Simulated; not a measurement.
# EuMg: single-point calculation

EuMg (Pm-3m, 2 atoms in the cell), computed with DFT, LDA, PAW with the program's default frozen-core files, scalar-relativistic, spin-polarised.

The structure derives from a Materials Project entry. It belongs to a series of runs on one base structure; here: collinear moments without spin-orbit coupling, PAW files. Figures and captions count atoms from 1; the log counts them from 0 in places.

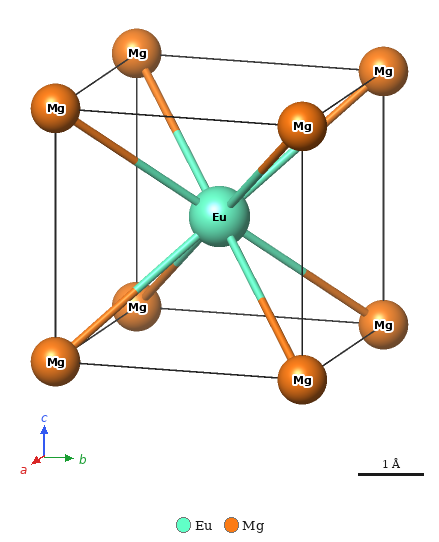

Figure 1. The structure as given in the input (ball-and-stick view of the cell of the calculation, seen slightly off an axis). Near neighbours in the crystal (not all of them lie inside the picture): Eu has 8 Mg at 3.50 Å; Mg has 8 Eu at 3.50 Å.

The input
```yaml
crystal:
  lattice:
    - [4.04133276, 0.0, 0.0]
    - [0.0, 4.04133276, 0.0]
    - [0.0, 0.0, 4.04133276]
  atoms:
    - { symbol: Eu, position: [0.5, 0.5, 0.5], spin: 7.0 }
    - { symbol: Mg, position: [0.0, 0.0, 0.0] }
magnetization:
  spin_polarized: true
kpoints:
  mp_grid: { grid: [6, 6, 6] }
scf:
  occupations: { method: fermi_dirac, width: 0.05 }
hamiltonian:
  xc: lda
  pseudopotentials: { kind: paw }
output:
  forces: true
  stress: true
  eigenvalues: true
  write_density: true
  write_potential: true
  elf: true
  volumetric_format: npy
```

Run on 3 threads of Arm Neoverse V2, 24 GiB of memory available, shared host.

Launched with:
```bash
dft run input.yaml --threads 3 --pin off --max-ram 6144MiB --backend cpu --events-out ev --progress --plain --runs-dir out
```

Output
```
Engine: dft, aarch64-unknown-linux-gnu
Pseudopotentials: kind: paw
Pseudopotential: Eu, paw, valence charge 17, recommended cutoff 420 eV (normal), Eu.paw
Pseudopotential: Mg, paw, valence charge 10, recommended cutoff 420 eV (normal), Mg.paw
Functional definition: SPW92
  exchange = slater_x
  correlation = pw_c
Crystal: 2 atoms, lattice volume = 66.005 Å³
Basis set: ecut = 420 eV, 1309 PW (Γ)
Bands: 21, of which v1, the nominal top of the filled ones, is band 14 counted from 1 (13 counted from 0)
Symmetry: 48 space group operations
Space group: Pm-3m (ITA 221), of the structure as read, at distance tolerance 4.0e-5 Å
Magnetic group: BNS 221.92 (UNI 1594), of the structure as read, at distance tolerance 4.0e-5 Å
k-points: 20 of 216
Non-local potential: Eu, projectors of the file, l = 0: 3, l = 1: 2, l = 2: 2, l = 3: 3
Non-local potential: Mg, projectors of the file, l = 0: 3, l = 1: 2, l = 2: 1
PAW form: soft (Blöchl's): semilocal exchange-correlation on the pseudo side does not see the compensation charge
PAW frozen core: Eu, regenerated for the run's functional, and the local potential with it (the file was generated under x = pbe(κ = 0.804, μ = 0.2195149727645171), c = pbe(β = 0.06672455060314922))
PAW frozen core: Mg, regenerated for the run's functional, and the local potential with it (the file was generated under x = pbe(κ = 0.804, μ = 0.2195149727645171), c = pbe(β = 0.06672455060314922))
PAW one-centre angular grid: Eu, 590 points (default); XC on 64 Gauss nodes
PAW one-centre angular grid: Mg, 110 points (default); XC on 64 Gauss nodes
Initial density: superposition of atomic densities (chi_scale 0.1, normalization cell)
Starting moments: Σ|m| = 7 μB on 1 of 2 sites
Initial wavefunctions: pseudopotential atomic-orbital guess
Functional: x = slater, c = lda
iter 1 solved again at ethr=2.24e-3 eV; its pass at ethr=3.10e-3 eV (dr2=6.04e-1 eV) is discarded
SCF iter   1: F=—  HF=-10466.634181 eV  |F-HF|=—  |Δ(HF+E_count)|=         —  Δρ=4.01e-2 (↑4.01e-2 ↓1.54e-2)  dr2=6.07e-1  dr2_m=4.23e-1  M=7.131 μB ∫|m|=7.131 μB  β_m=0.30  ethr=2.24e-3  ⟨swp⟩=1.0  Hψ=4675  notcnv=0
Mixer restart at iter 1: flushing history
preconditioner: auto → Kerker (q_TF=auto, 2.351 Å⁻¹)  [metal: Δε(μ)=0.013 eV  Ē_g=3.733 eV  σ=0.050 eV  W_gap=0.07  n_scr=18 (ndim 8)  ℏωp=15.2 eV  f_vac=0.000  D(μ)=5.59/eV (n_scr^D=80)]
spin=Collinear: Kerker preconditioning applied to the charge; magnetization (m = ρ↑ − ρ↓) channel mixes plain (no charge-response kernel on spin).
SCF iter   2: F=—  HF=-10466.839752 eV  |F-HF|=—  |Δ(HF+E_count)|=   2.06e-1  Δρ=2.38e-2 (↑2.38e-2 ↓1.09e-2)  dr2=2.28e-1  dr2_m=1.64e-1  M=7.113 μB ∫|m|=7.113 μB  β_m=0.45  ethr=2.24e-3  ⟨swp⟩=3.1  Hψ=1512  notcnv=0
SCF iter   3: F=—  HF=-10467.117861 eV  |F-HF|=—  |Δ(HF+E_count)|=   2.78e-1  Δρ=1.27e-2 (↑1.27e-2 ↓3.99e-3)  dr2=1.04e-1  dr2_m=3.55e-2  M=7.119 μB ∫|m|=7.119 μB  β_m=0.67  ethr=8.43e-4  ⟨swp⟩=2.9  Hψ=1747  notcnv=0
SCF iter   4: F=—  HF=-10467.346763 eV  |F-HF|=—  |Δ(HF+E_count)|=   2.29e-1  Δρ=3.84e-3 (↑3.84e-3 ↓2.45e-3)  dr2=2.95e-2  dr2_m=1.60e-3  M=7.129 μB ∫|m|=7.129 μB  β_m=0.84  ethr=3.85e-4  ⟨swp⟩=3.4  Hψ=2016  notcnv=0  defer=5
SCF iter   5: F=—  HF=-10467.369124 eV  |F-HF|=—  |Δ(HF+E_count)|=   2.24e-2  Δρ=9.81e-4 (↑9.81e-4 ↓6.46e-4)  dr2=1.49e-3  dr2_m=1.01e-4  M=7.119 μB ∫|m|=7.119 μB  β_m=0.87  ethr=1.09e-4  ⟨swp⟩=3.4  Hψ=1983  notcnv=0  defer=19
SCF iter   6: F=—  HF=-10467.369708 eV  |F-HF|=—  |Δ(HF+E_count)|=   5.84e-4  Δρ=2.94e-4 (↑2.67e-4 ↓2.94e-4)  dr2=2.58e-4  dr2_m=8.39e-6  M=7.115 μB ∫|m|=7.115 μB  β_m=0.94  ethr=5.54e-6  ⟨swp⟩=2.1  Hψ=1629  notcnv=0  defer=28
SCF iter   7: F=—  HF=-10467.369680 eV  |F-HF|=—  |Δ(HF+E_count)|=   2.76e-5  Δρ=1.28e-4 (↑1.28e-4 ↓4.89e-5)  dr2=1.61e-5  dr2_m=2.45e-6  M=7.113 μB ∫|m|=7.113 μB  β_m=0.92  ethr=9.54e-7  ⟨swp⟩=2.5  Hψ=1375  notcnv=0  defer=28
SCF iter   8: F=—  HF=-10467.369687 eV  |F-HF|=—  |Δ(HF+E_count)|=   6.14e-6  Δρ=2.72e-5 (↑2.72e-5 ↓1.37e-5)  dr2=8.19e-7  dr2_m=8.56e-8  M=7.112 μB ∫|m|=7.112 μB  β_m=0.96  ethr=5.95e-8  ⟨swp⟩=2.4  Hψ=1333  notcnv=0  defer=28
SCF iter   9: F=—  HF=-10467.369687 eV  |F-HF|=—  |Δ(HF+E_count)|=   4.32e-7  Δρ=4.06e-6 (↑4.06e-6 ↓3.27e-6)  dr2=4.56e-8  dr2_m=1.06e-9  M=7.112 μB ∫|m|=7.112 μB  β_m=0.98  ethr=3.03e-9  ⟨swp⟩=2.0  Hψ=1226  notcnv=0  defer=28
iter 10 met the thresholds in force, and the SCF goes on: an eigenvalue changes by 1.58 meV, over its tolerance of 0.50 meV (output.eigenvalues, Limitations)
SCF iter  10: F=-10467.369687 eV  HF=-10467.369687 eV  |F-HF|=7.24e-8  |Δ(HF+E_count)|=   1.28e-8  Δρ=1.02e-5 (↑1.02e-5 ↓1.10e-6)  dr2=8.00e-8  dr2_m=1.49e-8  M=7.112 μB ∫|m|=7.112 μB  β_m=0.99  ethr=1.69e-10  ⟨swp⟩=7.8  Hψ=4898  notcnv=0
SCF iter  11: F=-10467.369687 eV  HF=-10467.369687 eV  |F-HF|=1.22e-9  |Δ(HF+E_count)|=   1.16e-8  Δρ=2.23e-6 (↑2.23e-6 ↓2.54e-7)  dr2=2.81e-9  dr2_m=7.68e-10  M=7.112 μB ∫|m|=7.112 μB  β_m=1.00  ethr=1.69e-10  ⟨swp⟩=2.0  Hψ=1176  notcnv=0
SCF iter  12: F=-10467.369687 eV  HF=-10467.369687 eV  |F-HF|=2.02e-8  |Δ(HF+E_count)|=   6.19e-9  Δρ=5.62e-6 (↑5.62e-6 ↓2.16e-7)  dr2=1.98e-8  dr2_m=4.71e-9  M=7.112 μB ∫|m|=7.112 μB  ethr=1.04e-11  ⟨swp⟩=5.0  Hψ=3909  notcnv=0
SCF 1 converged in 12 iterations: F = -10467.369687 eV  dr2 = 1.98e-8
  greatest PAW one-centre occupation: 1.001 electrons in one spin orbital (limit 2), on the Eu atom at site 0 (counted from 0), in its partial waves of l = 0
```

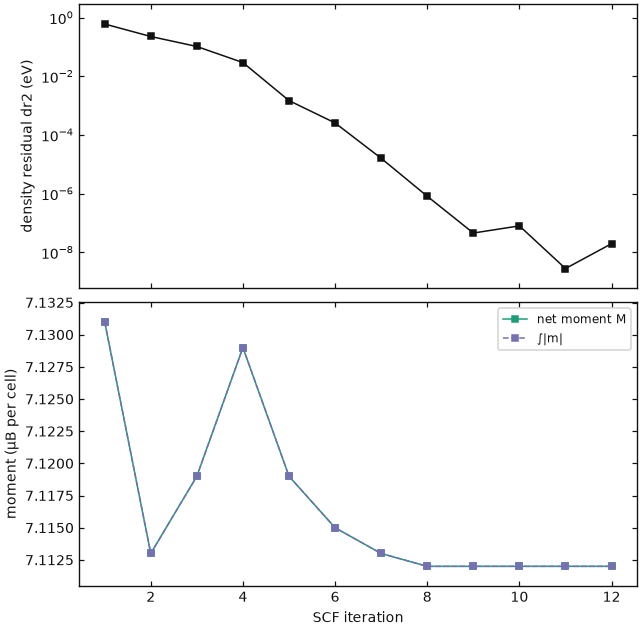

Figure 2. Convergence of the self-consistent field: density residual dr2 and magnetic moment against the SCF iteration. The residual comes down, with one marked jump up, by a factor of about 7, at step 12. The net moment stays at 7.1 μB per cell.

```
SCF converged after 12 iterations
an eigenvalue changed by more than its tolerance at an iteration that met the thresholds in force, so the SCF went on 1 time: the last check found none over its tolerance
Magnetization: 7.1123 μB (17.0561 up, 9.9439 down)
Absolute magnetization: 7.1130 μB (∫|ρ↑−ρ↓|, with the PAW one-centre terms)
Spin contamination: 0.0107 ħ² per cell (⟨S²⟩ above its minimum at these occupations)
Per-site moments (μB) at R_I (Å): [(6.86504601999617, 1.4437074445638407), (0.036756129111141074, 1.4437074445638407)]
Free energy (F): -10467.369687 eV
Harris-Foulkes:  -10467.369687 eV  (|F-HF|=2.02e-8)
Internal energy: -10467.352123 eV  (E = F + TS)
E sigma→0 (E₀):  -10467.360905 eV
Entropy (-TS):   -0.017564 eV (-8.782 meV/atom)
Fermi energy:    7.354890 eV
--- Per-component energies (eV) ---
  E_band       = -411.211150
  E_kinetic    = 425.361143
  E_local      = -3791.802057  (includes V_loc(G=0)·N_el)
  E_nonlocal   = 576.259361
  E_hartree    = 1436.205476
  E_xc         = -202.496952
  E_vxc        = -237.313778  (∫ρ·V_xc dr)
  E_paw        = -6460.102571  (= ΣΔE_a)
  E_vpaw       = -256.118815  (= ΣTr[D̂ρ^β])
  E_aug_tail   = 0.000002  (compensation charges beyond the density's cutoff)
  E_ewald      = -2452.061893
  E_core_change = 1.285368  (= ΣΔE_core)
  E_smearing   = -0.017564  (= −TS)
  E_closure    = 0.000000  (closes the sum)
  Σ components = -10467.369687   (vs F -10467.369687, Δ=0.00e0)
--- Forces (eV/Å), atoms counted from 1 ---
  atom   1  Eu     0.00000000    -0.00000000    -0.00000000
  atom   2  Mg    -0.00000000     0.00000000    -0.00000000
  max |Σ_I F_I| component: 4.27e-30 eV/Å
--- Stress (GPa, compression-positive) ---
       -2.974923      -0.000000       0.000000
       -0.000000      -2.974923       0.000000
        0.000000       0.000000      -2.974923
  P = ⅓ Tr σ = -2.9749 GPa (-29.749 kbar)
--- Band table (eV; the first three rows and the last of 40) ---
  k-point 0 ↑: bands = ["-67.7705", "-35.1990", "-35.1990", "-35.1990", "-34.0466", "-12.7425", "-12.7425", "-12.7425", "2.1583", "6.9764", "6.9764", "6.9764", "6.9887", "6.9887", "6.9887", "7.0228", "7.4097", "7.4097", "11.1004", "11.1004", "11.1004"]
  k-point 1 ↑: bands = ["-67.7705", "-35.1993", "-35.1990", "-35.1990", "-34.0448", "-12.7886", "-12.7386", "-12.7386", "2.4786", "6.9427", "6.9608", "6.9837", "6.9837", "6.9989", "6.9989", "7.0175", "7.2631", "7.5778", "10.0994", "10.0994", "10.8928"]
  k-point 2 ↑: bands = ["-67.7705", "-35.1999", "-35.1990", "-35.1990", "-34.0412", "-12.8789", "-12.7306", "-12.7306", "3.3718", "6.1723", "6.9309", "6.9703", "6.9897", "6.9897", "7.0070", "7.0353", "7.0353", "7.9383", "9.2630", "9.2630", "11.3066"]
  k-point 19 ↓: bands = ["-67.7688", "-35.1970", "-35.1970", "-35.1970", "-31.0983", "-10.6865", "-10.6865", "-10.6865", "6.7099", "6.7099", "6.7099", "8.1021", "10.9637", "10.9637", "10.9637", "11.5262", "11.5262", "11.5262", "11.8330", "11.8523", "11.8523"]
```

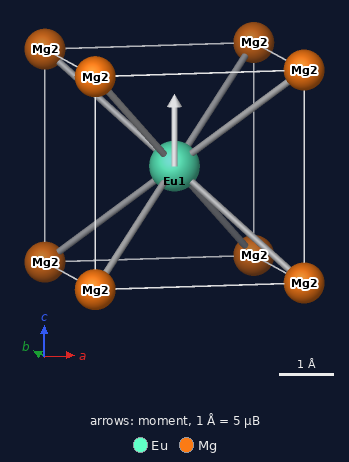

Figure 3. Magnetic moments of the sites as white arrows (ball-and-stick view of the cell of the calculation, seen slightly off an axis; atoms are numbered from 1 in the order of the input); small moments hardly show. The run is collinear, so the axis drawn is arbitrary. Site moments: Eu1 (6.87 μB). They are counted near the atoms and needn't add up to the moment of the cell.

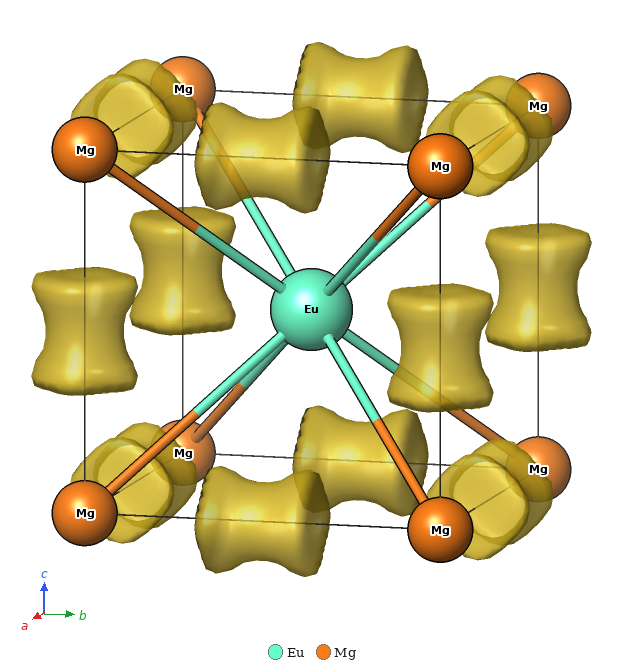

Figure 4. Isosurface of the electron localisation function at 0.6 (yellow), seen slightly off an axis. Core shells and regions of very low density are left out. Sticks mark near contacts. The outline is the cell set on symmetry axes. Values along the shortest contacts: Eu–Mg (3.50 Å): the ELF is about 0.20 at the midpoint; no localised pair between them. The fields are those of the smooth PAW valence density.

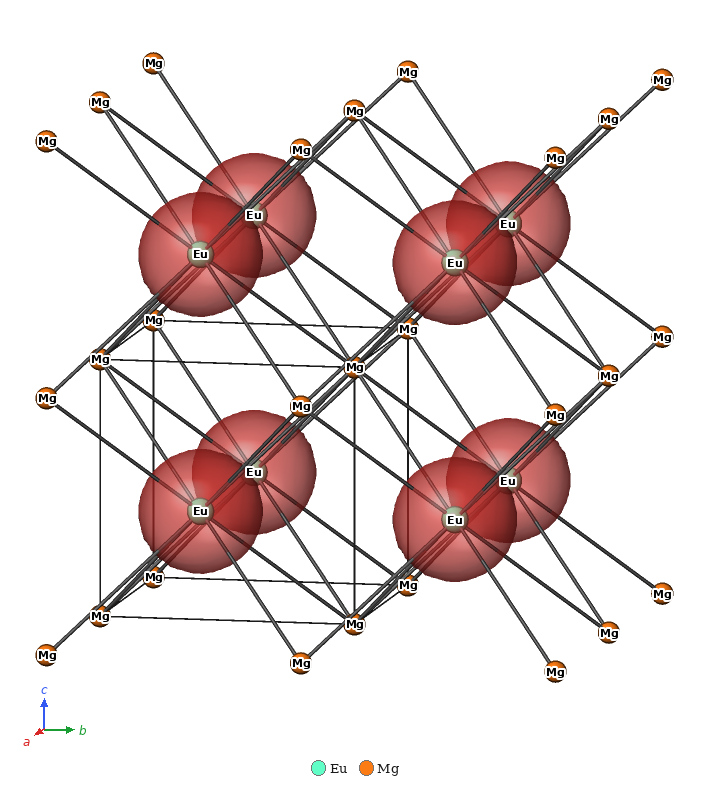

Figure 5. Isosurface of the spin density (up minus down) at +0.15 e/Å³ (red), seen slightly off an axis. Sticks mark near contacts. The outline is the cell set on symmetry axes. The cell of the calculation (2 atoms) carries 7.1 μB net.

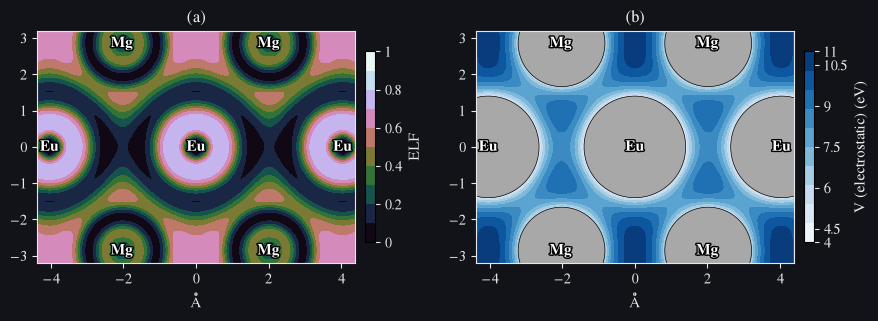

Figure 6. (a) ELF; (b) electrostatic potential energy of an electron on the (101̄) plane of the conventional cell. Grey discs, where drawn, cover atomic cores. Eu–Mg (3.50 Å): the ELF is about 0.20 at the midpoint (no shared electron pair). The strong features right at Eu lie inside the PAW spheres (semicore, d or f shells) and say nothing about bonding. Outside the cores the potential energy rises away from the atoms and is highest about 2.0 Å from the nearest atoms; outside the discs it spans about 6 eV, and its zero is arbitrary.

Summary

- outcome: converged
- space group (tolerance 0.01 Å): Pm-3m (221)
- electrons treated: 27
- free energy: −10467.3697 eV
- Fermi energy: 7.355 eV
- net moment of the cell: 7.11 μB
- integrated absolute moment: 7.11 μB
- pressure: −2.97 GPa
- largest force (length of the vector): under 0.001 eV/Å
- wall time: 3.1 s (CPU time 6.7 s)
- peak memory: 0.38 GiB
